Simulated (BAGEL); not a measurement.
# C3H4O2 (2-oxetanone): PBE0/def2-SVP (density fitting with cc-pvqz-jkfit)

What is the energy change on altering one bond length of C3H4O2 (2-oxetanone) at PBE0/def2-SVP (density fitting with cc-pvqz-jkfit)? 

The calculation is run with BAGEL 1.2.2.

**Measured values to compare with.**

NIST CCCBDB quotes, for the gas: dipole moment 4.18 D.

How close the calculation comes is told below.

### 1 Starting point

C3H4O2 has 9 atoms, charge 0, and is taken as a singlet. SMILES: `O=C1CCO1`. The shape is that of a PBE0-D4/def2-TZVP optimisation.

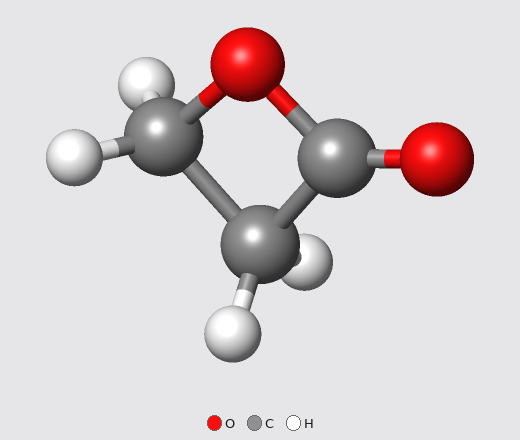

The structure, seen from a chosen angle (oxygen red, carbon grey, hydrogen white).

### 2 The energy at PBE0/def2-SVP (density fitting with cc-pvqz-jkfit)

The input, input.json:

```json
{ "bagel": [

{
  "title": "molecule",
  "basis": "svp",
  "df_basis": "cc-pvqz-jkfit",
  "angstrom": true,
  "geometry": [
    { "atom": "O", "xyz": [   -0.260390,    0.465310,   -2.282850 ] },
    { "atom": "C", "xyz": [   -0.252220,    0.226590,   -1.124240 ] },
    { "atom": "C", "xyz": [    0.770770,    0.020660,   -0.021540 ] },
    { "atom": "C", "xyz": [   -0.464540,   -0.184870,    0.848780 ] },
    { "atom": "O", "xyz": [   -1.325040,    0.034850,   -0.303280 ] },
    { "atom": "H", "xyz": [    1.413500,   -0.845800,   -0.170900 ] },
    { "atom": "H", "xyz": [    1.376610,    0.900810,    0.189430 ] },
    { "atom": "H", "xyz": [   -0.610920,   -1.186870,    1.251040 ] },
    { "atom": "H", "xyz": [   -0.647770,    0.569320,    1.613550 ] }
  ]
},
{
  "title": "ks",
  "xc_func": "pbe0"
},
{
  "title": "print",
  "file": "orbitals.molden",
  "orbitals": true
}

]}
```

Command:

```sh
$ BAGEL_NUM_THREADS=1 BAGEL input.json > input.out
```

The log of the run:

```text
* using 1 threads per process

  ===============================================================
  ===============================================================

  *** Geometry ***

  { "atom" : "O", "xyz" : [     -0.492066,      0.879308,     -4.313961 ] },
  { "atom" : "C", "xyz" : [     -0.476627,      0.428193,     -2.124506 ] },
  { "atom" : "C", "xyz" : [      1.456544,      0.039042,     -0.040705 ] },
  { "atom" : "C", "xyz" : [     -0.877853,     -0.349354,      1.603962 ] },
  { "atom" : "O", "xyz" : [     -2.503963,      0.065857,     -0.573116 ] },
  { "atom" : "H", "xyz" : [      2.671128,     -1.598330,     -0.322954 ] },
  { "atom" : "H", "xyz" : [      2.601416,      1.702284,      0.357971 ] },
  { "atom" : "H", "xyz" : [     -1.154471,     -2.242859,      2.364123 ] },
  { "atom" : "H", "xyz" : [     -1.224108,      1.075859,      3.049168 ] },

  Number of auxiliary basis functions:      734

  Since a DF basis is specified, we compute 2- and 3-index integrals:
    o Being stored without compression. Storage requirement is 0.048 GB

  Number of basis functions:       90
  Number of electrons      :       38

    * METHOD: MOLECULE                             1.00

  *** Kohn-Sham DFT ***

    * Removing 18331 points whose weight is below 1.00e-10
    * Grid points: 115823

  === Nuclear Repulsion ===
   172.6081966984

       - DIIS with orbital gradients will be used.

  === KS iteration (pbe0 / svp) ===
      0       -226.03874259          0.13431856           0.67
      1       -196.36274512          0.19129880           0.64
      2       -207.27513758          0.17418259           0.65
      3       -258.64626996          0.11723376           0.64
      4       -261.86191747          0.08651022           0.64
      5       -266.33082353          0.02410174           0.64
      6       -266.40018671          0.02195788           0.66
      7       -266.63593821          0.00711522           0.65
      8       -266.66113485          0.00207594           0.65
      9       -266.66225667          0.00136201           0.64
     10       -266.66322295          0.00011076           0.63
     11       -266.66322809          0.00004964           0.65
     12       -266.66322919          0.00001773           0.65
     13       -266.66322929          0.00001246           0.65
     14       -266.66322937          0.00000254           0.65
     15       -266.66322937          0.00000115           0.65
     16       -266.66322937          0.00000124           0.65
     17       -266.66322937          0.00000017           0.64
     18       -266.66322937          0.00000004           0.65
     19       -266.66322937          0.00000002           0.66
     20       -266.66322937          0.00000001           0.65
     21       -266.66322937          0.00000000           0.65
    * SCF iteration converged.

    * Permanent dipole moment:
           (   -0.733543,     0.275872,    -1.412100) a.u.

    * METHOD: KS                                  15.24

    * METHOD: PRINT                                0.03

  ===============================================================
```

Wall time 17 s (1 thread of Arm Neoverse N1, shared host); peak memory 0.49 GiB.

### 3 The distorted shape, same level

The input, input.json:

```json
{ "bagel": [

{
  "title": "molecule",
  "basis": "svp",
  "df_basis": "cc-pvqz-jkfit",
  "angstrom": "true",
  "geometry": [
    { "atom": "O", "xyz": [      -0.143285,       1.266916,      -2.604660 ] },
    { "atom": "C", "xyz": [      -0.135115,       1.028196,      -1.446050 ] },
    { "atom": "C", "xyz": [       0.887875,       0.822266,      -0.343350 ] },
    { "atom": "C", "xyz": [      -0.347435,       0.616736,       0.526970 ] },
    { "atom": "O", "xyz": [      -1.207935,       0.836456,      -0.625090 ] },
    { "atom": "H", "xyz": [       1.530605,      -0.044194,      -0.492710 ] },
    { "atom": "H", "xyz": [       1.493715,       1.702416,      -0.132380 ] },
    { "atom": "H", "xyz": [      -0.610920,      -1.186870,       1.251040 ] },
    { "atom": "H", "xyz": [      -0.530665,       1.370926,       1.291740 ] }
  ]
},

{ "title": "ks", "xc_func": "pbe0" },

{ "title": "print", "file": "orbitals.molden", "orbitals": "true" }

]}
```

Command:

```sh
$ BAGEL_NUM_THREADS=1 BAGEL input.json > input.out
```

The log of the run:

```text
* using 1 threads per process

  ===============================================================
  ===============================================================

  *** Geometry ***

  { "atom" : "O", "xyz" : [     -0.270769,      2.394124,     -4.922094 ] },
  { "atom" : "C", "xyz" : [     -0.255330,      1.943009,     -2.732638 ] },
  { "atom" : "C", "xyz" : [      1.677841,      1.553858,     -0.648837 ] },
  { "atom" : "C", "xyz" : [     -0.656557,      1.165462,      0.995829 ] },
  { "atom" : "O", "xyz" : [     -2.282666,      1.580673,     -1.181249 ] },
  { "atom" : "H", "xyz" : [      2.892424,     -0.083515,     -0.931087 ] },
  { "atom" : "H", "xyz" : [      2.822712,      3.217100,     -0.250162 ] },
  { "atom" : "H", "xyz" : [     -1.154471,     -2.242859,      2.364123 ] },
  { "atom" : "H", "xyz" : [     -1.002812,      2.590675,      2.441035 ] },

  Number of auxiliary basis functions:      734

  Since a DF basis is specified, we compute 2- and 3-index integrals:
    o Being stored without compression. Storage requirement is 0.048 GB

  Number of basis functions:       90
  Number of electrons      :       38

    * METHOD: MOLECULE                             1.04

  *** Kohn-Sham DFT ***

    * Removing 17469 points whose weight is below 1.00e-10
    * Grid points: 116685

  === Nuclear Repulsion ===
   169.8911638472

       - DIIS with orbital gradients will be used.

  === KS iteration (pbe0 / svp) ===
      0       -226.47236063          0.13326517           0.71
      1       -197.98761600          0.18529182           0.68
      2       -208.35315876          0.17209116           0.70
      3       -261.98656332          0.09613374           0.71
      4       -264.04568590          0.06388151           0.71
      5       -266.14567227          0.02494691           0.70
      6       -266.49789807          0.00822415           0.70
      7       -266.53434747          0.00242164           0.69
      8       -266.53709027          0.00082688           0.69
      9       -266.53739700          0.00031284           0.69
     10       -266.53744448          0.00011634           0.69
     11       -266.53744960          0.00005159           0.68
     12       -266.53745066          0.00002414           0.69
     13       -266.53745091          0.00001381           0.69
     14       -266.53745101          0.00000398           0.69
     15       -266.53745102          0.00000247           0.69
     16       -266.53745102          0.00000073           0.69
     17       -266.53745102          0.00000025           0.69
     18       -266.53745102          0.00000013           0.71
     19       -266.53745102          0.00000010           0.70
     20       -266.53745102          0.00000001           0.69
     21       -266.53745102          0.00000001           0.68
     22       -266.53745102          0.00000000           0.66
    * SCF iteration converged.

    * Permanent dipole moment:
           (   -0.813875,    -0.094047,    -1.097961) a.u.

    * METHOD: KS                                  16.92

    * METHOD: PRINT                                0.05

  ===============================================================
```

It took 18 s on 1 thread of Arm Neoverse N1, shared host; peak memory 0.49 GiB.

### 4 What came out

At PBE0/def2-SVP (density fitting with cc-pvqz-jkfit):

```
                                                         quantity          value
                                        first shape: total energy  -266.66323 Eh
                                       first shape: dipole moment         4.10 D
                                         first shape: HOMO energy       -8.09 eV
                                         first shape: LUMO energy        0.35 eV
                                       first shape: HOMO–LUMO gap        8.44 eV
                                    distorted shape: total energy  -266.53745 Eh
                                   distorted shape: dipole moment         3.48 D
                                     distorted shape: HOMO energy       -8.03 eV
                                     distorted shape: LUMO energy       -2.17 eV
                                   distorted shape: HOMO–LUMO gap        5.86 eV
energy change with the C4–H8 bond stretched from 1.090 to 1.961 Å       3.423 eV
```

In words: With the C4–H8 bond stretched from 1.090 to 1.961 Å the energy rises by 3.42 eV (79 kcal/mol). The first shape isn't relaxed at this level, so the change isn't measured from a minimum. A restricted reference can't describe the breaking bond well at this length. Experiment gives 4.18 D for the dipole moment (NIST CCCBDB), so the computed value is 0.08 D (1.8 %) too low.
